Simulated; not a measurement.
# The complex V_O-Si_P in AlPO4 (P3_121) at charge −1, part 2 of 2

Aim: the structure, spin and electronic states of V_O-Si_P in AlPO4 (P3_121) with charge −1. The model is a cell of 72 host atoms with 1 site emptied and Si put on another atom's site.

Plane-wave PAW DFT, PBEsol; relaxation and single points of a defect supercell at fixed charge in a uniform background.

So far: Set-up; Relaxing the atoms, PBEsol.

## (3) Single point

Level of this step: plane-wave PAW DFT, PBEsol; single point of a charged defect supercell on the structure relaxed with PBEsol.

The relaxed structure is kept and the sampling changed to a 2×2×2 shifted mesh. This run also reports how far each state near the gap is spread.

The sampling is now a 2×2×2 shifted mesh.

The input, qm1.point/input.yaml:

```yaml
crystal:
  checkpoint: "../qm1.relax.run"
  host: checkpoint
total_charge: -1
basis:
  ecutwfc: 420
  xc_grid: 2
hamiltonian:
  xc: pbesol
kpoints:
  mp_grid: { grid: [2, 2, 2], shift: [0.5, 0.5, 0.5] }
scf:
  occupations: { method: fermi_dirac, width: 0.01 }
  max_iter: 100
output:
  forces: true
  eigenvalues: true
  charged_corrections:
    epsilon: [2.41, 2.41, 2.45]
    static_epsilon: 4.71
    defect_position: [0.737653, 0.706985, 0.448648]
  eigenstates: { localisation: true }
  populations: true
  band_densities: [{ bands: [v1, v1] }, { bands: [c1, c1] }]
  write_density: true
  write_potential: true
  volumetric_format: npy
checkpoint:
  read: "../qm1.relax.run"
  write: "../qm1.point.run"
  compress: false
  write_wavefunctions: false
  write_every: 100000
```

Started as:

```
$ dft run input.yaml --threads 4 --pin off --max-ram 6594MiB --backend cpu --events-out ev --progress --plain --runs-dir out
```

Numbers of over 12 decimals in the logs are rounded to 6 here.

The log of the run:

```text
[...]
crystal.checkpoint: the structure is that of <dir>, a `relax` run, at its step 9: its result, under pbesol at a charge of -1 e; 71 atoms read, 0 with a starting moment; crystal.structure_sha256 for this input is
[...]
Crystal: 71 atoms, lattice volume = 946.487 Å³
Basis set: ecut = 420 eV, 18493 PW (Γ), exchange–correlation on 144×144×150 points (8 copies of the dense FFT grid, shifted against one another)
Bands: 260, of which v1, the nominal top of the filled ones, is band 189 counted from 1 (188 counted from 0)
Symmetry: 1 space group operations
[...]
k-points: 4 of 8 (time reversal used)
[...]
SCF iter   6: F=-41479.598467 eV  HF=-41479.598466 eV  |F-HF|=1.28e-8  |Δ(HF+E_count)|=   2.01e-8  Δρ=1.55e-6  dr2=2.57e-8  ethr=2.65e-11  ⟨swp⟩=13.8  Hψ=7595  notcnv=0
SCF 1 converged in 6 iterations: F = -41479.598467 eV  dr2 = 2.57e-8
[...]
SCF converged after 6 iterations
Free energy (F): -41479.598467 eV
[...]
Internal energy: -41479.598467 eV  (E = F + TS)
E sigma→0 (E₀):  -41479.598467 eV
Fermi energy:    5.936585 eV
[...]
--- Forces (eV/Å), atoms counted from 1 ---
  atom   1  Al    -0.00580534    -0.00039997     0.00133438
  atom   2  Al     0.00121775     0.00420631    -0.00181654
  [... 17 atoms left out ...]
  atom  20  Al    -0.00529270    -0.00028962    -0.00959785
  [... 16 atoms left out ...]
  atom  37  Al    -0.00253488     0.00151671     0.01625887
  [... 6 atoms left out ...]
  atom  44  O      0.04730403    -0.04579161     0.02904253
  [... 10 atoms left out ...]
  atom  55  Al    -0.02946492     0.03236993     0.03058586
  atom  56  Al     0.00961188    -0.00598178    -0.00504885
  [... 3 atoms left out ...]
  atom  60  Si    -0.00446491    -0.04678495    -0.05662362
  [... 1 atom left out ...]
  atom  62  O      0.00951583     0.02427981     0.01707571
  [... 1 atom left out ...]
  atom  64  O      0.01249428     0.01169053     0.00695182
  atom  65  O     -0.00375747     0.00712624    -0.01455900
  [... 5 atoms left out ...]
  atom  71  O     -0.01299208     0.01120698     0.02421572
  max |Σ_I F_I| component: 3.59e-5 eV/Å
--- Charged-cell corrections in eV (Makov–Payne, q = -1.000 e, ε = [2.410, 2.410, 2.450] of the electrons, 4.710 with the ions) ---
[...]
E_corr1          = +0.857489  (monopole, q²α_M/2ε̄L, of the cell on which ε is isotropic)
  F Makov-Payne    = n/a  (the rows are of the electrons' constant alone; dft place-levels tells what screens the charge)
[...]
--- Band table (eV) ---
[...]
[... further k-points left out ...]
--- Löwdin populations: 71 sites ---
  site symbol       q [e]
     0     Al      1.6120
     1     Al      1.6108
  [... 17 atoms left out ...]
    19     Al      1.6430
  [... 16 atoms left out ...]
    36     Al      1.6454
  [... 6 atoms left out ...]
    43      O      6.7822
  [... 10 atoms left out ...]
    54     Al      2.0593
    55     Al      1.6478
  [... 3 atoms left out ...]
    59     Si      2.7191
  [... 1 atom left out ...]
    61      O      6.8364
  [... 1 atom left out ...]
    63      O      6.8348
    64      O      6.7775
  [... 5 atoms left out ...]
    70      O      6.8361
  spilling = 0.014477 (of n_electrons = 378.000000)
--- Band densities, each state counted as filled ---
  window                                       electrons  max residual (eV)  cut levels
  bands: [v1, v1]                               2.000000             1.8e-9           0
  bands: [c1, c1]                               2.000000             2.5e-4           0
```

Run time: 80 s. Hardware: 4 threads of Arm Neoverse V1, shared host; peak memory 4.4 GiB.

Under PBEsol at a 2×2×2 shifted mesh the largest force component on this structure is 0.06 eV/Å.

From eigenstates.tsv, first k-point; energies on the run's zero. The participation number counts the atoms that a state is spread over, of 71; bands count from 0.

| spin | band | energy (eV) | occupation | participation | largest share on | share |
| --- | --- | --- | --- | --- | --- | --- |
| both | 183 | 1.829 | 2.00 | 26.8 | O52 | 0.09 |
| both | 184 | 1.871 | 2.00 | 26.4 | O67 | 0.10 |
| both | 185 | 2.226 | 2.00 | 4.3 | O62 | 0.42 |
| both | 186 | 2.393 | 2.00 | 3.5 | O71 | 0.38 |
| both | 187 | 2.639 | 2.00 | 3.7 | O62 | 0.39 |
| both | 188 | 3.881 | 2.00 | 5.6 | Al55 | 0.28 |
| both | 189 | 8.304 | 0.00 | 63.0 | O29 | 0.02 |
| both | 190 | 8.874 | 0.00 | 43.4 | Al55 | 0.06 |
| both | 191 | 8.915 | 0.00 | 53.2 | O48 | 0.04 |
| both | 192 | 9.267 | 0.00 | 44.0 | Al55 | 0.06 |
| both | 193 | 9.355 | 0.00 | 35.5 | Al55 | 0.10 |

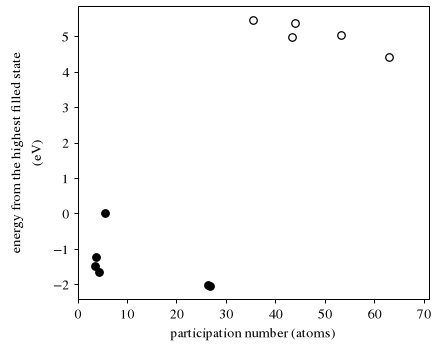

States next to the filling edge at the first k-point: energy against spread. Filled marks are occupied, open marks empty.

Under PBEsol at the first k-point of a 2×2×2 shifted mesh, the highest filled state is spread over 6 of 71 atoms, and the lowest empty one, 4.42 eV above it, is spread over 63 of 71 atoms.

Valence electrons by atom (Löwdin), nearest atoms first, with the excess over far atoms of the same element, which can also hold differences between inequivalent host sites (the log counts sites from 0):

```
atom  distance from the centre (Å)  electrons  excess
Si60                          0.49      2.719       -
 O62                          1.69      6.836   0.043
 O71                          1.86      6.836   0.043
 O64                          2.01      6.835   0.041
Al55                          2.13      2.059   0.445
Al37                          3.17      1.645   0.031
 O44                          3.20      6.782  -0.011
 O65                          3.29      6.777  -0.016
```

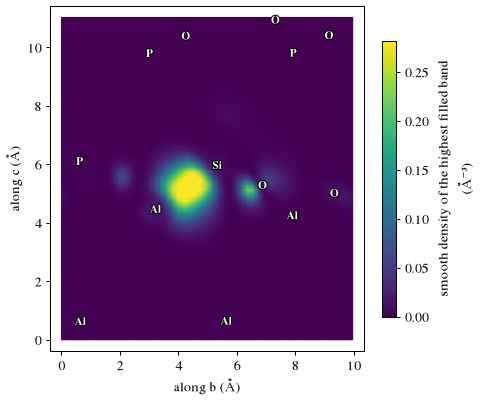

Smooth density of the highest filled band in the bc plane at fractional x = 0.738, through the centre, with atoms of Al and P and O and Si within 0.45 Å of it.

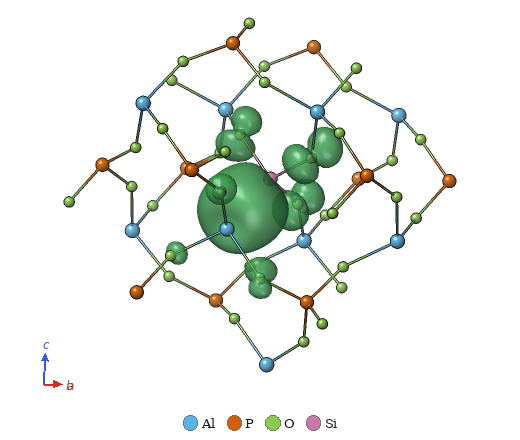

Surface of smooth density of the highest filled band = 0.036 Å⁻³, which holds about 70 % of the integral of its size. Atoms within 5.5 Å of the centre are drawn.

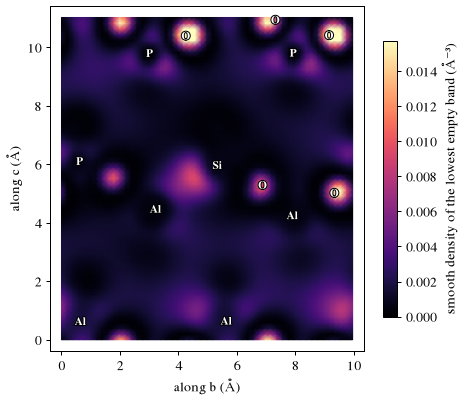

Smooth density of the lowest empty band in the bc plane at fractional x = 0.738, through the centre, with atoms of Al and P and O and Si within 0.45 Å of it.

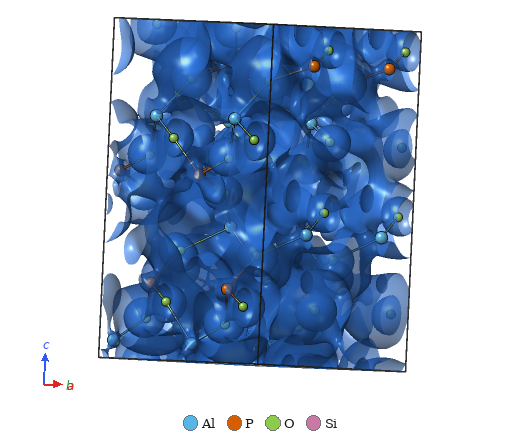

Surface of smooth density of the lowest empty band = 0.0019 Å⁻³, which holds about 70 % of the integral of its size. Bonds to atoms that aren't drawn are left out.

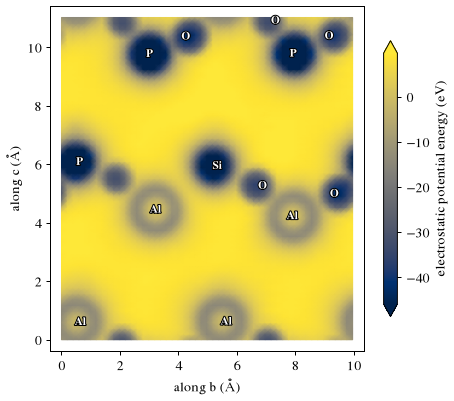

Electrostatic potential energy in the bc plane at fractional x = 0.738, through the centre, with atoms of Al and P and O and Si within 0.45 Å of it. With pseudopotentials it is smooth inside the atoms' cores, unlike the true potential.

From the caveats of place-levels on the PBEsol run of this state at a 2×2×2 shifted mesh, each cut to its opening words:

- charge −1: how wide its charge is, is not read beside other atoms or cores, and a band state would take no correction
- charge −1: its displacements don't fall off away from the defect: farther atoms stand 0.06 Å off the host's places

## (4) What came out

```json
{
 "charge": "−1",
 "total moment": "none, the run has no spin polarisation",
 "energy gained in the first finished relaxation of this state as set up": "2.86 eV, from the randomly displaced start",
 "largest displacement from the ideal sites": "0.39 Å",
 "atoms nearest to the centre": "Si 0.49, O 1.69, O 1.86, O 2.01, Al 2.13, Al 3.17, O 3.20 Å",
 "correction by place-levels, image charge and alignment (PBEsol)": "0.48 eV",
 "highest filled state at the first k-point": "spread over 6 of 71 atoms",
 "lowest empty state at the first k-point": "4.42 eV above it, spread over 63 of 71 atoms"
}
```

What this shows: At charge −1 the cell relaxes by 2.86 eV from its start (a figure that depends in part on that start) in its first finished relaxation; after the last one (PBEsol) atoms stand up to 0.39 Å from the ideal sites; at the first k-point the highest filled state is spread over 6 of 71 atoms and the lowest empty one lies 4.42 eV above it. place-levels (PBEsol) holds charge −1 at 0 μB (lowest) and 2 μB (3.91 eV over the lowest), and puts (0/−1) at 2.56 eV (no change of the lowest state) above the valence top, with a gap of 5.66 eV. The energy fell by 2.865 eV from the randomly displaced start; against the sites as typed, O62 ends farthest off, by 0.39 Å. What this leaves open: PBEsol makes the gap too small and tends to spread out bound carriers.

[Logs are printed without paths, hosts, clocks, repeated set-up lines and the standing remarks that a program may print on its own settings, such as how far it seeks lower states.]

[Hosts, paths, dates, database ids (printed as entryN), source tags and the programs' standing remarks are cut or masked in the printed files.]

[A defect's name tells the site on which it was built; relaxed atoms can leave that site.]

[For some hosts the program warned that the k-mesh of the response run may be too coarse for force constants and the static dielectric constant; such warnings are not shown here.]
